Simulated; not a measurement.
## V_O in HfO2 (P2_1/c), charge +1

One charge state (+1) of a vacancy in HfO2 (P2_1/c), run in a cell of 96 host atoms with 1 O taken out.

Method: plane-wave PAW DFT, PBEsol and HSE06 form with 0.3 exact exchange; relaxation and single points of a defect supercell at fixed charge in a uniform background.

### Step 1. The starting structure

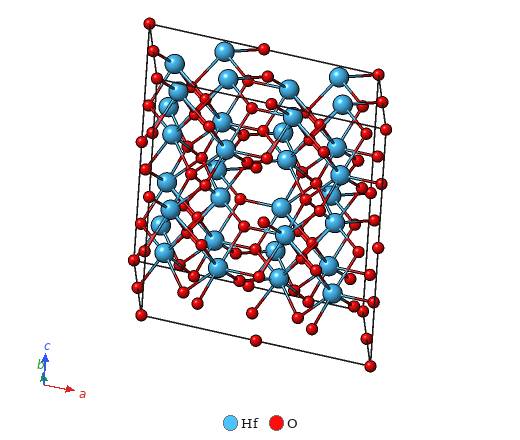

The cell as given, slightly off an axis (hafnium blue, oxygen red). Bonds to atoms that aren't drawn are left out. Some periodic images of atoms are drawn too.

The cell holds 95 atoms: 32 Hf and 63 O. Cell: a = 10.192 Å, b = 10.355 Å, c = 10.542 Å, α = 90.0°, β = 99.6°, γ = 90.0°. It derives from HfO2 (space group P2_1/c). Nearest the centre at fractional (0.536, 0.581, 0.420): Hf73 at 2.04 Å, Hf2 at 2.05 Å, Hf87 at 2.13 Å, O90 at 2.53 Å, O22 at 2.57 Å, O92 at 2.79 Å, O81 at 2.79 Å, O11 at 2.81 Å. The cell carries charge +1.

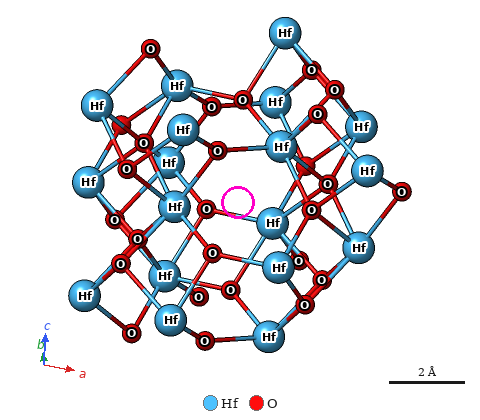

The atoms within 5 Å of the centre. A ring marks the centre wherever it is empty.

Screening for the image-charge correction: ε∞ = principal values (4.69, 5.07, 5.10), ε0 = principal values (14.94, 18.84, 20.97), computed on the host (DFPT, PBEsol).

The cell's shortest repeat is 10.2 Å.

Spin is on, and the cell's moment is fixed at 1 μB.

### Step 2. Geometry, PBEsol

Each atom starts 0.04 Å or so off its site in a random direction. Forces are taken at one point at (¼, ¼, ¼). The cell holds 1 electron fewer than the neutral one, with a uniform background that keeps it neutral on the whole. The electron count is odd, so at least one spin is unpaired; this run locks the moment at 1 μB.

qp1_M1.relax/input.yaml reads:

```yaml
crystal:
  lattice:
    - [5.09606207, 0.0, -0.00164836]
    - [0.0, 5.17753054, 0.0]
    - [-0.87817712, 0.0, 5.19733713]
  atoms:
    - { symbol: Hf, position: [0.277155, 0.457022, 0.708187] }
    - { symbol: Hf, position: [0.722845, 0.957022, 0.791813] }
    - { symbol: Hf, position: [0.722845, 0.542978, 0.291813] }
    - { symbol: Hf, position: [0.277155, 0.042978, 0.208187] }
    - { symbol: O, position: [0.447132, 0.741797, 0.980022] }
    - { symbol: O, position: [0.552868, 0.241797, 0.519978] }
    - { symbol: O, position: [0.552868, 0.258203, 0.019978] }
    - { symbol: O, position: [0.447132, 0.758203, 0.480022] }
    - { symbol: O, position: [0.071295, 0.337466, 0.340782] }
    - { symbol: O, position: [0.928705, 0.837466, 0.159218] }
    - { symbol: O, position: [0.928705, 0.662534, 0.659218] }
    - { symbol: O, position: [0.071295, 0.162534, 0.840782] }
  supercell: [2, 2, 2]
  defects: [{ vacancy: 83 }]
total_charge: 1
basis:
  ecutwfc: 420
  xc_grid: 2
hamiltonian:
  xc: pbesol
  pseudopotentials: { kind: paw, paw: { folder: soft_1 }, xc_functional: pbe }
kpoints:
  mp_grid: { grid: [1, 1, 1], shift: [0.25, 0.25, 0.25] }
magnetization:
  spin_polarized: true
  initial_magnetization: 1
  spin_locking: { lock_magnetization: hard }
scf:
  occupations: { method: fixed }
  max_iter: 60
output:
  forces: true
  charged_corrections:
    epsilon: [[5.04, 0.0, 0.14], [0.0, 5.07, 0.0], [0.14, 0.0, 4.75]]
    static_epsilon: [[20.65, 0.0, 1.35], [0.0, 18.84, 0.0], [1.35, 0.0, 15.26]]
    defect_position: [0.535647, 0.581267, 0.420391]
relax:
  f_tol: 0.015
  max_steps: 60
  random_displacement: { amplitude: 0.04, seed: 1690 }
checkpoint:
  write: "../qp1_M1.relax.run"
  compress: false
  write_wavefunctions: true
  write_every: 100000
```

Run with:

```sh
dft run input.yaml --threads 32 --pin off --max-ram 84787MiB --backend cuda --events-out ev --progress --plain --runs-dir out --max-vram 78GiB
```

Numbers of over 12 decimals in the logs are rounded to 6 here.

Log:

```text
[... repeated set-up lines and file paths are left out, and long positions are rounded to six places ...]
Engine: dft, aarch64-unknown-linux-gnu
Pseudopotentials: kind: paw
Pseudopotential: Hf, paw, valence charge 26, recommended cutoff 420 eV (normal), soft_1/Hf.paw
Pseudopotential: O, paw, valence charge 6, recommended cutoff 420 eV (normal), soft_1/O.paw
Functional definition: PBEsol
  exchange = pbesol_x
  correlation = pbesol_c
[...]
Crystal: 95 atoms, lattice volume = 1096.995 Å³
Basis set: ecut = 420 eV, 21487 PW (Γ), exchange–correlation on 144×144×144 points (8 copies of the dense FFT grid, shifted against one another)
Bands: 726, of which v1, the nominal top of the filled ones, is band 605 counted from 1 (604 counted from 0)
Symmetry: 1 space group operations
k-points: 1
Non-local potential: Hf, projectors of the file, l = 0: 3, l = 1: 2, l = 2: 2, l = 3: 3
Non-local potential: O, projectors of the file, l = 0: 2, l = 1: 2, l = 2: 1
PAW form: soft (Blöchl's): semilocal exchange-correlation on the pseudo side does not see the compensation charge
PAW frozen core: Hf, regenerated for the run's functional, and the local potential with it (the file was generated under x = pbe(κ = 0.804, μ = 0.219515), c = pbe(β = 0.066725))
PAW frozen core: O, regenerated for the run's functional, and the local potential with it (the file was generated under x = pbe(κ = 0.804, μ = 0.219515), c = pbe(β = 0.066725))
PAW one-centre angular grid: Hf, 590 points (default); XC on 64 Gauss nodes
PAW one-centre angular grid: O, 110 points (default); XC on 64 Gauss nodes
Initial density: superposition of atomic densities (chi_scale 0.1, normalization cell, long waves kept (reshape's long-wave potential 0.33 eV rms))
Starting moments: Σ|m| = 1 μB on 95 of 95 sites
Initial wavefunctions: pseudopotential atomic-orbital guess
[...]
Functional: x = pbesol(κ = 0.804, μ = 0.123457), c = pbesol(β = 0.046)
SCF iter   1: F=—  HF=-534711.063861 eV  |Δ(HF+E_count)|=         —  Δρ=4.92e-2 (↑4.86e-2 ↓4.92e-2)  dr2=9.02e1  dr2_m=6.62e-2  M=1.000 μB ∫|m|=1.075 μB  Hψ=3875
preconditioner: auto → Resta (q_TF=auto, 2.773 Å⁻¹)  ε∞=4.9  [insulator: Δε(μ)=0.498 eV  Ē_g=19.102 eV  n_scr=410 (ndim 8)  ℏωp=37.9 eV  f_vac=0.008  ε∞_Penn≈4.9]
spin=Collinear: Resta preconditioning applied to the charge; magnetization (m = ρ↑ − ρ↓) channel mixes plain (no charge-response kernel on spin).
SCF iter   2: F=—  HF=-534694.375470 eV  |Δ(HF+E_count)|=    1.67e1  Δρ=3.01e-2 (↑2.96e-2 ↓3.01e-2)  dr2=3.45e1  dr2_m=4.46e-2  M=1.000 μB ∫|m|=1.074 μB  Hψ=2832
[...]
SCF iter  11: F=-534683.307305 eV  HF=-534683.307304 eV  |Δ(HF+E_count)|=   3.65e-6  Δρ=6.50e-6 (↑6.46e-6 ↓6.50e-6)  dr2=1.63e-6  dr2_m=3.97e-9  M=1.000 μB ∫|m|=1.037 μB  Hψ=5134
SCF 1 converged in 11 iterations: F = -534683.307305 eV  dr2 = 1.63e-6
  greatest PAW one-centre occupation: 0.999 electrons in one spin orbital (limit 2), on the Hf atom at site 75 (counted from 0), in its partial waves of l = 3
relax step   1: F+E_penalty+E_count = -534683.30730499 eV  Δ(F+E_penalty+E_count) = +0.000e0 eV  max|allowed force component| = 2.389e0 eV/Å  Δτ_max = 0.0000 Å  (11 SCF iters, dr2 threshold 5.63e-6 eV, accepted)
[... the SCF cycles and remarks between the steps are left out from here to the last step ...]
relax step   2: F+E_penalty+E_count = -534684.74663492 eV  Δ(F+E_penalty+E_count) = -1.439e0 eV  max|allowed force component| = 1.466e0 eV/Å  Δτ_max = 0.1923 Å  (7 SCF iters, dr2 threshold 1.00e-4 eV, accepted)
relax step   3: F+E_penalty+E_count = -534685.31610569 eV  Δ(F+E_penalty+E_count) = -5.695e-1 eV  max|allowed force component| = 1.095e-1 eV/Å  Δτ_max = 0.1018 Å  (6 SCF iters, dr2 threshold 1.00e-4 eV, accepted)
relax step   4: F+E_penalty+E_count = -534685.32676656 eV  Δ(F+E_penalty+E_count) = -1.066e-2 eV  max|allowed force component| = 9.086e-2 eV/Å  Δτ_max = 0.0761 Å  (7 SCF iters, dr2 threshold 7.49e-7 eV, accepted)
relax step   5: F+E_penalty+E_count = -534685.32858640 eV  Δ(F+E_penalty+E_count) = -1.820e-3 eV  max|allowed force component| = 2.201e-2 eV/Å  Δτ_max = 0.0303 Å  (6 SCF iters, dr2 threshold 5.16e-7 eV, accepted)
[...]
SCF iter   5: F=—  HF=-534685.328784 eV  |Δ(HF+E_count)|=   1.64e-7  Δρ=1.88e-6 (↑1.88e-6 ↓1.84e-6)  dr2=1.23e-7  dr2_m=1.86e-10  M=1.000 μB ∫|m|=1.034 μB  Hψ=2425
SCF iter   6: F=-534685.328784 eV  HF=-534685.328784 eV  |Δ(HF+E_count)|=   2.25e-8  Δρ=1.12e-6 (↑1.11e-6 ↓1.12e-6)  dr2=4.17e-8  dr2_m=6.12e-11  M=1.000 μB ∫|m|=1.034 μB  Hψ=4952
SCF 6 converged in 6 iterations: F = -534685.328784 eV  dr2 = 4.17e-8
relax step   6: F+E_penalty+E_count = -534685.32878355 eV  Δ(F+E_penalty+E_count) = -1.972e-4 eV  max|allowed force component| = 3.585e-3 eV/Å  Δτ_max = 0.0080 Å  (6 SCF iters, accepted)
[...]
NSCF: frozen V_eff on 1 k-points
the band table was solved once a step of the walk had ended and its energy, with any forces and stress, was formed, with the checks that follow a solve (6023 applications of the Hamiltonian). They found nothing against the state; [...]
SCF converged after 6 iterations
Stability checked in part: among states of this total moment the steps that led to this state did not find it unstable. No probe was made; neither looks for a lower state of another moment (fixed_total_moment; see scf.lower_state_search)
Magnetization: 1.0000 μB (605.0000 up, 604.0000 down)
Absolute magnetization: 1.0347 μB (∫|ρ↑−ρ↓|, with the PAW one-centre terms)
Spin contamination: 0.0018 ħ² per cell (⟨S²⟩ above its minimum at these occupations)
Per-site moments (μB) at R_I (Å): [(0.000410986, 0.835156), (0.050373, 0.835879), (0.000473542, 0.838819), [... 6 left out ...]
Free energy (F): -534685.328784 eV
Harris-Foulkes:  -534685.328784 eV  (|F-HF|=3.38e-9)
Internal energy: -534685.328784 eV  (E = F + TS)
E sigma→0 (E₀):  -534685.328784 eV
Fermi energy:    15.379442 (↑ 15.379442, ↓ 12.822840) eV
--- Per-component energies (eV) ---
  E_band       = -1390.155305
  E_kinetic    = 23577.106865
  E_local      = -236692.317788  (includes V_loc(G=0)·N_el)
  E_nonlocal   = 5586.988155
  E_hartree    = 112420.077399
  E_xc         = -12904.678180
  E_vxc        = -13844.876303  (∫ρ·V_xc dr)
  E_paw        = -252421.928277  (= ΣΔE_a)
  E_vpaw       = -4857.262735  (= ΣTr[D̂ρ^β])
  E_aug_tail   = 0.051457  (compensation charges beyond the density's cutoff)
  E_ewald      = -174292.885349
  E_core_change = 42.256936  (= ΣΔE_core)
  E_smearing   = -0.000000  (= −TS)
  E_closure    = 0.000000  (closes the sum)
  E_deformation_potential = 22.315296  (in the stress; not in F)
  Σ components = -534685.328784   (vs F -534685.328784, Δ=0.00e0)
--- Forces (eV/Å), atoms counted from 1 ---
  atom   1  Hf     0.00044493     0.00115723     0.00107764
  atom   2  Hf     0.00261469     0.00013199     0.00243435
  [... 4 atoms left out ...]
  [... 89 more lines of this table ...]
  max |Σ_I F_I| component: 9.74e-5 eV/Å
--- Charged-cell corrections in eV (Makov–Payne, q = +1.000 e, ε = [[20.650, 0.000, 1.350], [0.000, 18.840, 0.000], [1.350, 0.000, 15.260]]) ---
  F (periodic)     = -534685.328784  (uncorrected; the corrections below are reported, never added to it)
  E_corr1          = +0.108893  (monopole, q²α_M/2ε̄L, of the cell on which ε is isotropic)
  F Makov-Payne    = -534685.219891  (F + E_corr1; no measured alignment; for a localised charge, not one spread in a band: unchecked)
  no potential alignment in this run, which stands beside a crystal: run the host's input off dft write-host-input, and read the two finished runs by dft place-levels (neither reads a slab, a wire or a sheet, whose cell leaves a vacuum)
--- Band table (eV) ---
  k-point 0 ↑: bands = ["-47.5277", "-47.4510", "-47.3992", "-47.3821", "-47.3460", "-47.3444", "-47.3392", "-47.3386", "-47.3281", [... rest cut ...]
  k-point 0 ↓: bands = ["-47.4921", "-47.3992", "-47.3973", "-47.3790", "-47.3455", "-47.3435", "-47.3379", "-47.3273", "-47.3259", [... rest cut ...]
--- Relaxed structure (6 steps of the walk, 6 accepted, 0 SCFs on fresh bases) ---
  F+E_penalty+E_count = -534685.32878355 eV   max|allowed force component| = 3.585e-3 eV/Å
  atoms:
    - { symbol: Hf, position: [0.137528, 0.226157, 0.353303] }
    - { symbol: Hf, position: [0.352539, 0.474727, 0.394496] }
    [... 4 atoms left out ...]
  [... 89 more lines of this table ...]
```

Elapsed: 8.7 s, on 1 × NVIDIA GB200 with 32 threads of Arm Neoverse V2, shared host; peak memory 2.9 GiB; 30 s of CPU time.

The steps of the relaxation:

```
step  energy less that of the first step (eV)  largest force component (eV/Å)
   1                                   0.0000                          2.3892
   2                                  -1.4393                          1.4659
   3                                  -2.0088                          0.1095
   4                                  -2.0195                          0.0909
   5                                  -2.0213                          0.0220
   6                                  -2.0215                          0.0036
```

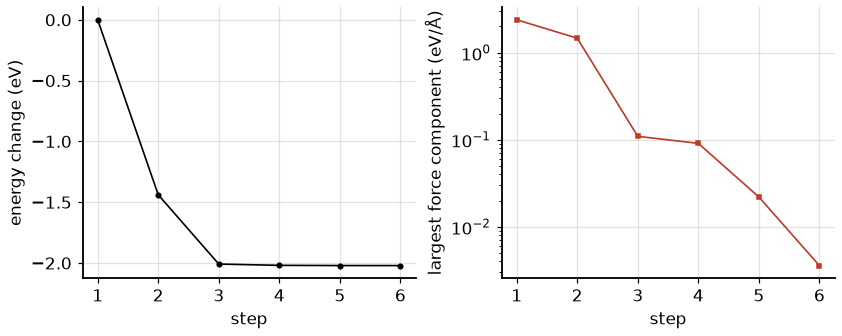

Energy and largest force along the relaxation.

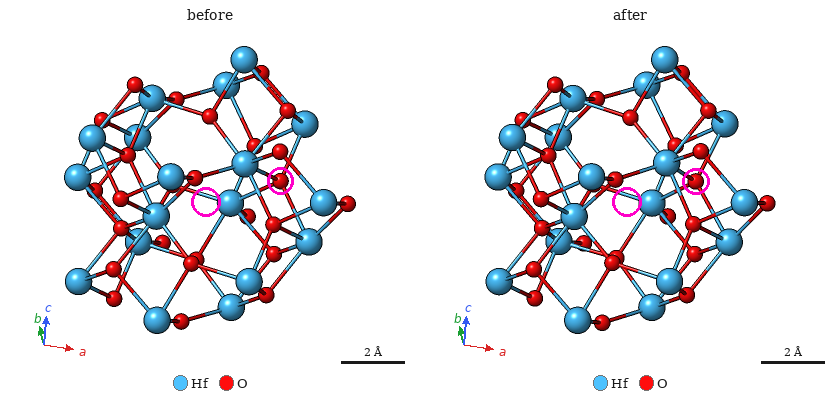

Before and after: the atoms that start within 5 Å of the centre. O90, which moves most, is ringed if it is among them. A ring with no atom in it marks the empty centre.

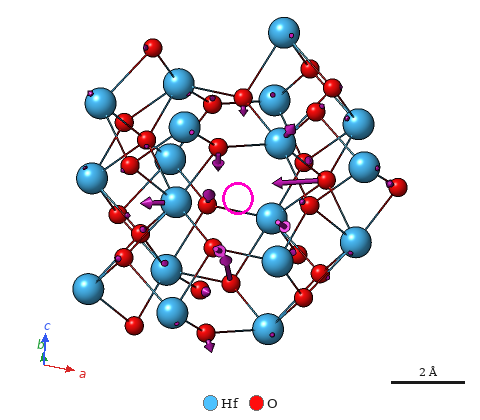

Displacements in the relaxation from the typed sites near the centre, exaggerated; the longest in the cell stands for 0.17 Å. A ring marks the centre wherever it is empty.

The atoms that moved most (Å, from the sites as typed, ahead of the random displacement):

| atom | dx | dy | dz | length |
| --- | --- | --- | --- | --- |
| O90 | -0.161 | 0.003 | -0.048 | 0.168 |
| O81 | -0.048 | -0.090 | 0.104 | 0.146 |
| O11 | 0.037 | 0.092 | -0.028 | 0.103 |
| Hf73 | 0.055 | 0.075 | -0.035 | 0.099 |
| Hf2 | -0.088 | -0.037 | -0.014 | 0.097 |
| O35 | -0.008 | -0.061 | 0.057 | 0.084 |
| Hf87 | 0.017 | -0.046 | 0.062 | 0.079 |
| O22 | 0.017 | 0.029 | -0.071 | 0.078 |

The largest force component ends at 0.0036 eV/Å, within the tolerance of 0.015 eV/Å. The energy fell by 2.02 eV, counted from the randomly displaced start.

Neighbours of the ideal centre at the end:

```
atom  distance (Å)
Hf73         2.137
 Hf2         2.146
Hf87         2.209
 O90         2.363
 O22         2.496
 O81         2.653
 O11         2.732
 O35         2.738
 O92         2.745
```

(Part 1 of 2 ends here.)

[Logs are printed without paths, hosts, clocks, repeated set-up lines and the standing remarks that a program may print on its own settings, such as how far it seeks lower states.]

[Hosts, paths, dates, database ids (printed as entryN), source tags and the programs' standing remarks are cut or masked in the printed files.]

[A defect's name tells the site on which it was built; relaxed atoms can leave that site.]

[For some hosts the program warned that the k-mesh of the response run may be too coarse for force constants and the static dielectric constant; such warnings are not shown here.]
